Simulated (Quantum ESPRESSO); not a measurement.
# Energy-loss spectra of BaF2 (Frankdicksonite) at finite momentum, part 2 of 2

What would EELS show for BaF2 (Frankdicksonite) at finite q?

Quantum ESPRESSO 7.5; DFT, PBE, plane waves with norm-conserving potentials (PseudoDojo), scalar-relativistic, Liouville-Lanczos linear response at finite momentum transfer.

So far. Step 2 (Ground state): There is a gap, 6.83 eV on this mesh (points off the mesh can give less).

## 4. Loss function, TDDFT (continued)

|q| = 0.30 Å⁻¹. The momentum lies along (1.00, 0.00, 0.00); sum at mesh points, not converged in k. The loss function −Im 1/ε(q,E), q = 0.30 Å⁻¹ by energy loss; read off at these points:

```
energy loss (eV)  loss function −Im 1/ε(q,E), q = 0.30 Å⁻¹
            0.00                                         0
            2.50                                   0.00234
            5.00                                   0.00590
            7.50                                    0.0164
           10.00                                     0.230
           12.50                                     0.418
           15.00                                     0.342
           17.50                                     0.304
           20.00                                     0.363
           22.50                                     0.611
           25.00                                      1.22
           26.08                                      1.37
           27.50                                      1.18
           30.00                                     0.742
           32.50                                     0.611
           35.00                                     0.588
           37.50                                     0.480
           40.00                                     0.320
```

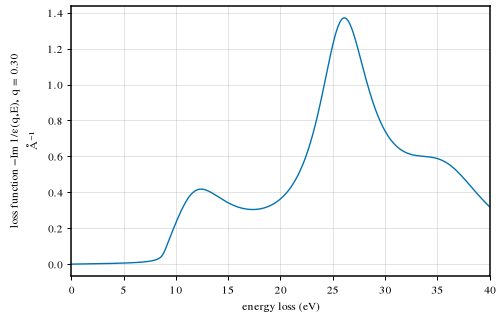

Loss function −Im 1/ε(q,E), q = 0.30 Å⁻¹, plotted against energy loss.

The loss function −Im 1/ε(q,E), q = 0.30 Å⁻¹ has its highest peak at 26.1 eV.

## 5. Loss function, RPA

The inverse dielectric function at finite momentum is what electrons and inelastic X-rays measure.

eels.in

```
&lr_input
  prefix = 'x'
  outdir = './tmp'
  restart = .false.
/
&lr_control
  calculator = 'lanczos'
  itermax = 300
  q1 = 0.20933
  q2 = 0.0
  q3 = 0.0
  approximation = 'RPA_with_CLFE'
  pseudo_hermitian = .true.
/
```

spectrum.in

```
&lr_input
  prefix = 'x'
  outdir = './tmp'
  eels = .true.
  itermax0 = 300
  itermax = 20000
  extrapolation = 'osc'
  epsil = 0.02205
  units = 1
  start = 0.0
  end = 40
  increment = 0.08
/
```

On the command line:

```
> mpirun -n 4 turbo_eels.x -nk 4 -in eels.in
> turbo_spectrum.x -in spectrum.in
```

What it wrote:

```text
[banner, memory and clock lines left out]

     IMPORTANT: XC functional enforced from input :
     Exchange-correlation= PBE
                           (   1   4   3   4   0   0   0)
     Any further DFT definition will be discarded

     G-vector sticks info

     I. Timrov, N. Vast, R. Gebauer, and S. Baroni,
     Electron energy loss and inelastic x-ray scattering cross sections
     from time-dependent density-functional perturbation theory
     Phys. Rev. B 88, 064301 (2013); ibid. 91, 139901 (2015).

     I. Timrov, N. Vast, R. Gebauer, and S. Baroni,
[...]
Lanczos iteration:    299
     alpha(00000299)=  0.000000
     beta (00000299)= 45.332426
     gamma(00000299)= 45.332426
     z1=       1  0.000000000000000E+00  0.000000000000000E+00

     Lanczos iteration:    300
     alpha(00000300)=  0.000000
     beta (00000300)= 45.986992
     gamma(00000300)= 45.986992
     z1=       1 -0.356885079979045E-02 -0.635723809185041E-13
     End of Lanczos iterations

     Finished linear response calculation...

                                        0.00s GPU  (     150 calls)
                                        0.00s GPU  (    1800 calls)

     US routines

     EELS routines
                                        0.00s GPU  (     150 calls)
```

Wall time 4.9 min (4 MPI ranks of Arm Neoverse V2, shared host); peak memory 0.25 GiB.

This step gave:

| Property | Result |
| --- | --- |
| f-sum rule violated by | 48.2 % |
| centre of weight of the strongest loss peak in the window | 27.12 eV |

|q| = 0.30 Å⁻¹. The momentum lies along (1.00, 0.00, 0.00); sum at mesh points, not converged in k. Table of loss function −Im 1/ε(q,E), q = 0.30 Å⁻¹ by energy loss; read off at these points:

```
energy loss (eV)  loss function −Im 1/ε(q,E), q = 0.30 Å⁻¹
            0.00                                         0
            2.50                                   0.00225
            5.00                                   0.00563
            7.50                                    0.0149
           10.00                                     0.219
           12.50                                     0.432
           15.00                                     0.354
           17.50                                     0.308
           20.00                                     0.347
           22.50                                     0.530
           25.00                                     0.976
           26.64                                      1.17
           27.50                                      1.12
           30.00                                     0.766
           32.50                                     0.612
           35.00                                     0.574
           37.50                                     0.484
           40.00                                     0.334
```

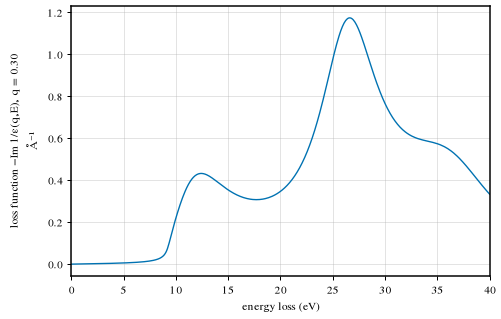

Loss function −Im 1/ε(q,E), q = 0.30 Å⁻¹ against energy loss.

The centre of weight of the strongest loss peak goes from 26.4 to 27.1 eV, at about the same cost.

## 6. Summary of results

| Property | Result |
| --- | --- |
| centre of weight of the strongest loss peak in the window (loss function, TDDFT, q = 0.30 per Å) | 26.4 eV |
| centre of weight of the strongest loss peak in the window (loss function, RPA, q = 0.30 per Å) | 27.1 eV |

The centre of weight of the loss peak moves in “loss function, RPA” (+3 %). At q = 0.30 Å⁻¹ the loss function has distinct maxima near 12.4 eV and 26.1 eV. Heights and fine structure depend on the k-mesh and the broadening typed, and on the length of the Lanczos chain. Spin-orbit coupling is left out although heavy atoms are present. The window ends at 40 eV, and stronger loss can lie above it. Excitons are missing, and the PBE gap shifts the onset of loss.

[Machine, clock, banner and «Message from routine» lines are left out of the logs.]

[Logs are printed without paths, hosts, clocks, repeated set-up lines and the standing remarks that a program may print on its own settings, such as how far it seeks lower states.]

[Hosts, paths, dates, database ids (printed as entryN), source tags and the programs' standing remarks are cut or masked in the printed files.]
